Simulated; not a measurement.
# Ti2C: debugging inputs

The task, for Ti2C: alter the input in ways that users do by mistake, and trace each outcome to its cause.

Program: an electronic-structure code. Level of theory: DFT r2SCAN, scalar-relativistic, plane waves, PAW. These are calculated values, not measurements.

1 further run of the same task is left out (set aside as unsound or not needed). Runs told in other sessions of the task aren't counted.

### Step 1. The system as given

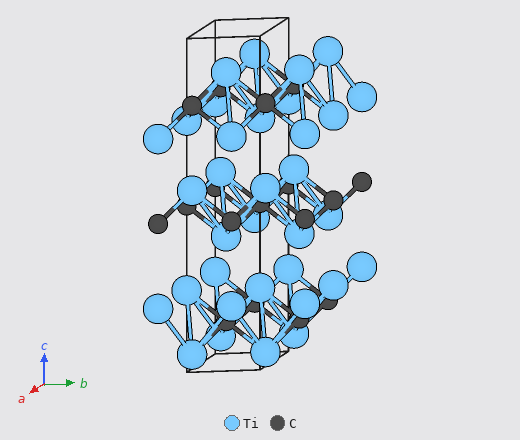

The starting structure, seen slightly off an axis (titanium blue, carbon dark grey). 2×2×1 cells are drawn. The cell drawn here is the conventional one.

Structure file:

```xyz
3
Lattice="1.5407 0.8895 4.8138 -1.5407 0.8895 4.8138 0.0000 -1.7790 4.8138" Properties=species:S:1:pos:R:3 pbc="T T T"
Ti    0.0000    0.0000    3.5453
Ti    0.0000    0.0000   10.8960
C     0.0000    0.0000    7.2207
```

Source of the structure: the Materials Project (structure only). It is taken as it stands there.

### Step 2. The base run, which the others are set against

File input.yaml:

```yaml
crystal:
  lattice:
    - [1.540698181, 0.8895225095, 4.8137698526]
    - [-1.540698181, 0.8895225095, 4.8137698526]
    - [0.0, -1.779045019, 4.8137698526]
  atoms:
    - { symbol: Ti, position: [0.24549783, 0.24549783, 0.24549783] }
    - { symbol: Ti, position: [0.75450217, 0.75450217, 0.75450217] }
    - { symbol: C, position: [0.5, 0.5, 0.5] }
basis:
  ecutwfc: 500
kpoints:
  mp_grid: { grid: [18, 18, 18] }
hamiltonian:
  xc: r2scan
scf:
  occupations: { method: gaussian, width: 0.1 }
output:
  forces: true
  stress: true
  eigenvalues: true
  populations: true
  write_density: true
  write_potential: true
  elf: true
  volumetric_format: npy
```

It was run beforehand and gave: -1754.2125 eV/atom at zero smearing, pressure -0.50 GPa, largest force 0.084 eV/Å, no gap on the mesh, in 7 SCF cycles and 61 s.

The trials below also drop the population analysis, and some take a cap on SCF cycles, a coarser mesh or a wider smearing so that they end quickly.

### Step 3. Trial 1: the input is changed

File input.yaml:

```yaml
crystal:
  lattice:
    - [1.540698181, 0.8895225095, 4.8137698526]
    - [-1.540698181, 0.8895225095, 4.8137698526]
    - [0.0, -1.779045019, 4.8137698526]
  atoms:
    - { symbol: Ti, position: [0.0, 0.0, 3.5453] }
    - { symbol: Ti, position: [0.0, 0.0, 10.896] }
    - { symbol: C, position: [0.0, 0.0, 7.2207] }
basis:
  ecutwfc: 500
kpoints:
  mp_grid: { grid: [6, 6, 6] }
hamiltonian:
  xc: r2scan
scf:
  occupations: { method: gaussian, width: 0.1 }
  max_iter: 100
output:
  forces: true
  stress: true
  eigenvalues: true
```

Launch:

```
dft run input.yaml --threads 1 --pin off --max-ram 2560MiB --backend cpu --events-out ev --progress --plain --runs-dir out
```

What it wrote:

```text
Warning: RAYON_NUM_THREADS=1 ignored (pool sized by the plan → 1); use --threads N
basis.fft_grid_basis auto: the FFT boxes are laid along the combinations [[1, 0, -1], [0, 1, -1], [0, 0, 1]] of the cell's own vectors, 3.081, 3.081 and 5.132 Å long. The dense box has 24×24×40 points. Along the cell's own vectors, as sized, it would have 40×40×40, 2.78 times as many. basis.fft_grid_basis: typed keeps the cell's own vectors: state it where this run's energies or levels are differenced outside the engine with another run's, or held beside a run that keeps those vectors.
Engine: dft, x86_64-unknown-linux-gnu
Pseudopotentials: kind: paw
Pseudopotential: Ti, paw, valence charge 12, recommended cutoff 500 eV (meta_gga), Ti.paw
Pseudopotential: C, paw, valence charge 4, recommended cutoff 500 eV (meta_gga), C.paw
Functional definition: r2SCAN
  parameter k0 = 0.174
  parameter k1 = 0.065
  parameter a1 = 4.9479
  exchange = r2scan_x(k0 = k0, k1 = k1, a1 = a1)
  correlation = r2scan_c
Crystal: 3 atoms, lattice volume = 39.583 Å³
Basis set: ecut = 500 eV, 1013 PW (Γ), FFT grids on a1−a3, a2−a3, a3, exchange–correlation on 96×96×160 points (64 copies of the dense FFT grid, shifted against one another)
Bands: 18, of which v1, the nominal top of the filled ones, is band 14 counted from 1 (13 counted from 0)
Symmetry: 2 space group operations
Space group: Cm (ITA 8), of the structure as read, at distance tolerance 3.4e-5 Å
k-points: 68 of 216 (time reversal used)
Non-local potential: Ti, projectors of the file, l = 0: 3, l = 1: 2, l = 2: 3, l = 3: 1
Non-local potential: C, projectors of the file, l = 0: 2, l = 1: 2, l = 2: 1
PAW form: soft (Blöchl's): semilocal exchange-correlation on the pseudo side does not see the compensation charge
PAW frozen core: Ti, regenerated for the run's functional (the file was generated under x = pbe(κ = 0.804, μ = 0.2195149727645171), c = pbe(β = 0.06672455060314922))
PAW frozen core: C, regenerated for the run's functional (the file was generated under x = pbe(κ = 0.804, μ = 0.2195149727645171), c = pbe(β = 0.06672455060314922))
PAW one-centre angular grid: Ti, 590 points (default); XC on 160 Gauss nodes
PAW one-centre angular grid: C, 302 points (default); XC on 239 of its mesh's 2573 points in the sphere
Initial density: superposition of atomic densities (neutral atoms: chi_scale 0, normalization atom), corrected by the library's trained network
Initial wavefunctions: pseudopotential atomic-orbital guess
Functional: x = r2scan, c = r2scan; τ floored in thin density (d = 2e-4 eV/Å³)
SCF iter   1: F=—  HF=-5254.236542 eV  |F-HF|=—  |Δ(HF+E_count)|=         —  Δρ=4.75e-2  dr2=1.27e0  dr2_τ=5.06e-1  ethr=1.77e-3  ⟨swp⟩=4.0  Hψ=5051  notcnv=0
preconditioner: auto → Kerker (q_TF=auto, 2.575 Å⁻¹)  [metal: Δε(μ)=0.037 eV  Ē_g=5.946 eV  σ=0.100 eV  W_gap=0.20  n_scr=14 (ndim 8)  ℏωp=20.4 eV  f_vac=0.000  D(μ)=1.80/eV (n_scr^D=16)]
SCF iter   2: F=—  HF=-5254.222047 eV  |F-HF|=—  |Δ(HF+E_count)|=   1.45e-2  Δρ=1.43e-2  dr2=7.32e-2  dr2_τ=5.02e-2  ethr=1.77e-3  ⟨swp⟩=2.1  Hψ=2450  notcnv=0  defer=3
SCF iter   3: F=—  HF=-5254.230989 eV  |F-HF|=—  |Δ(HF+E_count)|=   8.94e-3  Δρ=7.38e-3  dr2=1.73e-2  dr2_τ=8.29e-4  ethr=2.61e-4  ⟨swp⟩=2.0  Hψ=1865  notcnv=0  defer=3
SCF iter   4: F=—  HF=-5254.236438 eV  |F-HF|=—  |Δ(HF+E_count)|=   5.45e-3  Δρ=2.56e-3  dr2=2.67e-3  dr2_τ=2.48e-4  ethr=6.17e-5  ⟨swp⟩=2.8  Hψ=2240  notcnv=0  defer=3
SCF iter   5: F=—  HF=-5254.236907 eV  |F-HF|=—  |Δ(HF+E_count)|=   4.68e-4  Δρ=6.90e-4  dr2=2.13e-4  dr2_τ=1.88e-5  ethr=9.53e-6  ⟨swp⟩=2.3  Hψ=1686  notcnv=0  defer=3
SCF iter   6: F=—  HF=-5254.237043 eV  |F-HF|=—  |Δ(HF+E_count)|=   1.36e-4  Δρ=2.89e-4  dr2=3.68e-5  dr2_τ=1.73e-6  ethr=7.59e-7  ⟨swp⟩=2.1  Hψ=1713  notcnv=0  defer=3
SCF iter   7: F=—  HF=-5254.237062 eV  |F-HF|=—  |Δ(HF+E_count)|=   1.92e-5  Δρ=1.67e-4  dr2=1.86e-5  dr2_τ=8.92e-7  ethr=1.31e-7  ⟨swp⟩=2.0  Hψ=1638  notcnv=0  defer=3
SCF iter   8: F=—  HF=-5254.237060 eV  |F-HF|=—  |Δ(HF+E_count)|=   1.30e-6  Δρ=5.88e-5  dr2=2.13e-6  dr2_τ=9.69e-8  ethr=6.64e-8  ⟨swp⟩=2.0  Hψ=1494  notcnv=0  defer=3
SCF iter   9: F=-5254.237061 eV  HF=-5254.237061 eV  |F-HF|=1.67e-8  |Δ(HF+E_count)|=   3.55e-7  Δρ=9.65e-6  dr2=2.76e-8  dr2_τ=2.53e-9  ethr=3.57e-10  ⟨swp⟩=3.7  Hψ=4916  notcnv=0
SCF 1 converged in 9 iterations: F = -5254.237061 eV  dr2 = 2.76e-8
SCF converged after 9 iterations
Free energy (F): -5254.237061 eV
Harris-Foulkes:  -5254.237061 eV  (|F-HF|=1.67e-8)
Internal energy: -5254.223126 eV  (E = F + TS)
E sigma→0 (E₀):  -5254.230093 eV
Entropy (-TS):   -0.013935 eV (-4.645 meV/atom)
Fermi energy:    12.867520 eV
--- Per-component energies (eV) ---
  E_band       = -319.509147
  E_kinetic    = 660.581225
  E_local      = -2065.259441  (includes V_loc(G=0)·N_el)
  E_nonlocal   = 51.960784
  E_hartree    = 864.641380
  E_xc         = -237.340973
  E_vxc        = -337.981944  (∫ρ·V_xc dr)
  E_paw        = -2223.088871  (= ΣΔE_a)
  E_vpaw       = -380.779277  (= ΣTr[D̂ρ^β])
  E_aug_tail   = 0.000185  (compensation charges beyond the density's cutoff)
  E_vtau       = 22.689739  (kinetic-family band-sum trace: ∫τ·v_τ [+ j·A + Jᵃ·Aᵃ] dr)
  E_ewald      = -2305.185727
  E_core_change = -0.531688  (= ΣΔE_core)
  E_smearing   = -0.013935  (= −TS)
  E_closure    = 0.000000  (closes the sum)
  Σ components = -5254.237061   (vs F -5254.237061, Δ=0.00e0)
--- Forces (eV/Å), atoms counted from 1 ---
  atom   1  Ti    -0.00000000    -0.13535283    -4.26922463
  atom   2  Ti     0.00000000     0.12909290     4.28454739
  atom   3  C      0.00000000     0.00626448    -0.01540082
  max |Σ_I F_I| component: 7.81e-5 eV/Å
--- Stress (GPa, compression-positive) ---
        2.900490       0.000000      -0.000000
        0.000000      19.886247     -75.714038
       -0.000000     -75.714062     160.797945
  P = ⅓ Tr σ = 61.1949 GPa (611.949 kbar)
--- Band table (eV; the first three rows and the last of 68) ---
  k-point 0: bands = ["-46.3543", "-44.5299", "-23.7880", "-20.9247", "-20.8629", "-19.9477", "-19.9364", "-18.4736", "1.8082", "8.0445", "9.3682", "10.8857", "12.8159", "13.3867", "13.9666", "14.8653", "16.0524", "16.2711"]
  k-point 1: bands = ["-46.3379", "-44.5244", "-23.7777", "-20.9755", "-20.9522", "-19.9823", "-19.9483", "-18.4955", "2.2854", "8.5334", "9.4168", "11.0331", "11.9824", "13.1843", "13.8494", "14.5947", "14.9176", "15.7945"]
  k-point 2: bands = ["-46.3048", "-44.5134", "-23.7592", "-21.1879", "-21.0065", "-20.0568", "-19.9726", "-18.5383", "3.4906", "8.8189", "9.7100", "10.5695", "11.4865", "11.8396", "13.7149", "14.1311", "14.4663", "15.4569"]
  k-point 67: bands = ["-46.3532", "-44.5317", "-23.7393", "-20.9169", "-20.8622", "-19.9508", "-19.9461", "-18.5757", "2.7455", "7.7369", "9.3581", "11.1858", "12.6877", "12.7164", "13.0396", "13.8916", "14.1106", "14.4342"]
```

It took 6.9 s on 1 thread of Oxide Virtual Turin-like (Zen 5), shared host; peak memory 0.51 GiB.

Cause: The run ends without an error, yet its numbers are not those of the crystal and state that were meant. The fault is Cartesian positions typed as fractional ones. The positions, taken modulo the cell, no longer form the crystal. It gives an energy at zero smearing 2.80 eV per atom above the sound run's, a pressure of 61.2 GPa against -0.5 and a largest force of 4.29 eV/Å against 0.08. Remedy: fractional positions.

### Step 4. Trial 2: an altered input

input.yaml, as its differences from that of step 2:

```diff
@@ -10,3 +10,3 @@
 basis:
-  ecutwfc: 500
+  ecutwfc: 110
 kpoints:
@@ -17,2 +17,3 @@
   occupations: { method: gaussian, width: 0.1 }
+  max_iter: 60
 output:
@@ -21,6 +22 @@
   eigenvalues: true
-  populations: true
-  write_density: true
-  write_potential: true
-  elf: true
-  volumetric_format: npy
```

Launch:

```
dft run input.yaml --threads 1 --pin off --max-ram 2560MiB --backend cpu --events-out ev --progress --plain --runs-dir out
```

What it wrote:

```text
Warning: basis.ecutwfc = 110 eV is below the records' recommended 500 eV, and the density's cutoff is lower with it unless basis.ecutrho_ratio is high enough to keep the records' density cutoff: compare with a run at a higher cutoff
Warning: RAYON_NUM_THREADS=1 ignored (pool sized by the plan → 1); use --threads N
basis.fft_grid_basis auto: the FFT boxes are laid along the combinations [[1, 0, -1], [0, 1, -1], [0, 0, 1]] of the cell's own vectors, 3.081, 3.081 and 5.132 Å long. The dense box has 15×15×18 points. Along the cell's own vectors, as sized, it would have 18×18×18, 1.44 times as many. Of the 12 symmetry operations that the crystal satisfies within crystal.symmetry.tolerance (time reversal apart; of a slab, those that keep its plane) the dense box along the cell's own vectors carries 12, and the one as laid loses 8 of those. basis.fft_grid_basis: typed keeps the cell's own vectors: state it where this run's energies or levels are differenced outside the engine with another run's, or held beside a run that keeps those vectors.
Engine: dft, x86_64-unknown-linux-gnu
Pseudopotentials: kind: paw
Pseudopotential: Ti, paw, valence charge 12, recommended cutoff 500 eV (meta_gga), Ti.paw
Pseudopotential: C, paw, valence charge 4, recommended cutoff 500 eV (meta_gga), C.paw
Functional definition: r2SCAN
  parameter k0 = 0.174
  parameter k1 = 0.065
  parameter a1 = 4.9479
  exchange = r2scan_x(k0 = k0, k1 = k1, a1 = a1)
  correlation = r2scan_c
Crystal: 3 atoms, lattice volume = 39.583 Å³
Basis set: ecut = 110 eV, 111 PW (Γ), FFT grids on a1−a3, a2−a3, a3, exchange–correlation on 60×60×72 points (64 copies of the dense FFT grid, shifted against one another)
Bands: 18, of which v1, the nominal top of the filled ones, is band 14 counted from 1 (13 counted from 0)
Symmetry: 12 space group operations
Space group: R-3m (ITA 166), of the structure as read, at distance tolerance 3.4e-5 Å
k-points: 580 of 5832
Non-local potential: Ti, projectors of the file, l = 0: 3, l = 1: 2, l = 2: 3, l = 3: 1
Non-local potential: C, projectors of the file, l = 0: 2, l = 1: 2, l = 2: 1
PAW form: soft (Blöchl's): semilocal exchange-correlation on the pseudo side does not see the compensation charge
PAW frozen core: Ti, regenerated for the run's functional (the file was generated under x = pbe(κ = 0.804, μ = 0.2195149727645171), c = pbe(β = 0.06672455060314922))
PAW frozen core: C, regenerated for the run's functional (the file was generated under x = pbe(κ = 0.804, μ = 0.2195149727645171), c = pbe(β = 0.06672455060314922))
PAW one-centre angular grid: Ti, 590 points (default); XC on 160 Gauss nodes
PAW one-centre angular grid: C, 302 points (default); XC on 239 of its mesh's 2573 points in the sphere
Initial density: superposition of atomic densities (neutral atoms: chi_scale 0, normalization atom), corrected by the library's trained network
Initial wavefunctions: pseudopotential atomic-orbital guess
Functional: x = r2scan, c = r2scan; τ floored in thin density (d = 2e-4 eV/Å³)
SCF iter   1: F=—  HF=-5151.540636 eV  |F-HF|=—  |Δ(HF+E_count)|=         —  Δρ=4.33e-1  dr2=4.99e1  dr2_τ=6.33e0  ethr=1.77e-3  ⟨swp⟩=4.3  Hψ=46976  notcnv=0
preconditioner: auto → Kerker (q_TF=auto, 2.575 Å⁻¹)  [metal: Δε(μ)=0.000 eV  Ē_g=8.700 eV  σ=0.100 eV  W_gap=0.00  n_scr=14 (ndim 8)  ℏωp=20.4 eV  f_vac=0.000  D(μ)=1.37/eV (n_scr^D=8)]
SCF iter   2: F=—  HF=-5128.087852 eV  |F-HF|=—  |Δ(HF+E_count)|=    2.35e1  Δρ=2.48e-1  dr2=1.69e1  dr2_τ=4.40e-1  ethr=1.77e-3  ⟨swp⟩=3.0  Hψ=28366  notcnv=0  defer=36
SCF iter   3: F=—  HF=-5118.077674 eV  |F-HF|=—  |Δ(HF+E_count)|=    1.00e1  Δρ=3.59e-2  dr2=7.11e-1  dr2_τ=1.73e-2  ethr=1.77e-3  ⟨swp⟩=4.5  Hψ=28465  notcnv=0  defer=42
SCF iter   4: F=—  HF=-5118.111271 eV  |F-HF|=—  |Δ(HF+E_count)|=   3.36e-2  Δρ=7.97e-3  dr2=1.64e-2  dr2_τ=3.80e-3  ethr=1.77e-3  ⟨swp⟩=2.2  Hψ=18614  notcnv=0  defer=2
SCF iter   5: F=—  HF=-5118.119392 eV  |F-HF|=—  |Δ(HF+E_count)|=   8.12e-3  Δρ=1.62e-3  dr2=7.85e-4  dr2_τ=1.83e-5  ethr=5.84e-5  ⟨swp⟩=2.1  Hψ=14009  notcnv=0  defer=4
SCF iter   6: F=—  HF=-5118.119902 eV  |F-HF|=—  |Δ(HF+E_count)|=   5.10e-4  Δρ=4.11e-4  dr2=8.30e-5  dr2_τ=2.55e-6  ethr=2.80e-6  ⟨swp⟩=2.0  Hψ=13415  notcnv=0  defer=3
SCF iter   7: F=—  HF=-5118.119912 eV  |F-HF|=—  |Δ(HF+E_count)|=   9.67e-6  Δρ=6.01e-5  dr2=1.51e-6  dr2_τ=6.01e-8  ethr=2.96e-7  ⟨swp⟩=2.0  Hψ=13451  notcnv=0  defer=3
SCF iter   8: F=—  HF=-5118.119912 eV  |F-HF|=—  |Δ(HF+E_count)|=   6.02e-7  Δρ=1.24e-5  dr2=2.04e-7  dr2_τ=1.51e-9  ethr=3.57e-10  ⟨swp⟩=6.9  Hψ=47293  notcnv=0
SCF iter   9: F=-5118.119912 eV  HF=-5118.119912 eV  |F-HF|=2.86e-9  |Δ(HF+E_count)|=   1.75e-8  Δρ=4.53e-6  dr2=1.09e-8  dr2_τ=3.17e-10  ethr=3.57e-10  ⟨swp⟩=3.8  Hψ=28742  notcnv=0
SCF 1 converged in 9 iterations: F = -5118.119912 eV  dr2 = 1.09e-8
SCF converged after 9 iterations
Free energy (F): -5118.119912 eV
Harris-Foulkes:  -5118.119912 eV  (|F-HF|=2.86e-9)
Internal energy: -5118.111202 eV  (E = F + TS)
E sigma→0 (E₀):  -5118.115557 eV
Entropy (-TS):   -0.008710 eV (-2.903 meV/atom)
Fermi energy:    15.133825 eV
--- Per-component energies (eV) ---
  E_band       = -401.367955
  E_kinetic    = 671.913912
  E_local      = -1441.878366  (includes V_loc(G=0)·N_el)
  E_nonlocal   = -8.165550
  E_hartree    = 509.912044
  E_xc         = -255.427204
  E_vxc        = -361.084384  (∫ρ·V_xc dr)
  E_paw        = -2147.337252  (= ΣΔE_a)
  E_vpaw       = -303.966323  (= ΣTr[D̂ρ^β])
  E_aug_tail   = 0.043491  (compensation charges beyond the density's cutoff)
  E_vtau       = 21.945117  (kinetic-family band-sum trace: ∫τ·v_τ [+ j·A + Jᵃ·Aᵃ] dr)
  E_ewald      = -2446.640590
  E_core_change = -0.531688  (= ΣΔE_core)
  E_smearing   = -0.008710  (= −TS)
  E_closure    = 0.000000  (closes the sum)
  Σ components = -5118.119912   (vs F -5118.119912, Δ=0.00e0)
--- Forces (eV/Å), atoms counted from 1 ---
  atom   1  Ti    -0.00000000    -0.00000000     6.69291711
  atom   2  Ti     0.00000000     0.00000000    -6.69291711
  atom   3  C     -0.00000000    -0.00000000     0.00000000
  max |Σ_I F_I| component: 8.88e-16 eV/Å
--- Stress (GPa, compression-positive) ---
       -8.103281       0.000000       0.000000
        0.000000      -8.103281      -0.000000
        0.000000      -0.000000       3.057831
  P = ⅓ Tr σ = -4.3829 GPa (-43.829 kbar)
--- Band table (eV; the first three rows and the last of 580) ---
  k-point 0: bands = ["-60.3645", "-60.1509", "-27.1786", "-26.6340", "-26.6340", "-24.7045", "-24.7045", "-24.3715", "0.7289", "8.8690", "12.6987", "12.7073", "12.7073", "14.4159", "14.4159", "14.8759", "17.5314", "17.5314"]
  k-point 1: bands = ["-60.3578", "-60.1026", "-27.0721", "-26.6012", "-26.5956", "-24.6668", "-24.4743", "-22.9631", "0.8142", "9.2565", "12.1611", "12.7138", "13.2367", "14.3857", "14.5225", "15.0568", "17.4427", "17.5892"]
  k-point 2: bands = ["-60.3457", "-60.0521", "-26.9384", "-26.5463", "-26.5042", "-24.4308", "-23.6901", "-22.1896", "0.9569", "9.6361", "11.9058", "12.7351", "13.9812", "14.5449", "14.6764", "15.1947", "17.2160", "17.6552"]
  k-point 579: bands = ["-60.2635", "-60.2191", "-26.6863", "-26.6863", "-25.4865", "-25.4865", "-24.5193", "-24.2887", "0.8904", "8.4999", "13.3291", "13.3291", "14.3505", "14.3505", "14.9281", "16.5860", "17.3008", "17.3008"]
```

Run time: 10 s. Hardware: 1 thread of Oxide Virtual Turin-like (Zen 5), shared host; peak memory 0.43 GiB.

What went wrong: The run finishes without an error. The fault is a cutoff far under the potentials' need. The plane waves can't represent the pseudo-wavefunctions. It gives an energy at zero smearing 48.17 eV per atom above the sound run's, a pressure of -4.4 GPa against -0.5 and a largest force of 6.69 eV/Å against 0.08. The cure is the recommended cutoff.

(Part 1 of 2 ends here.)
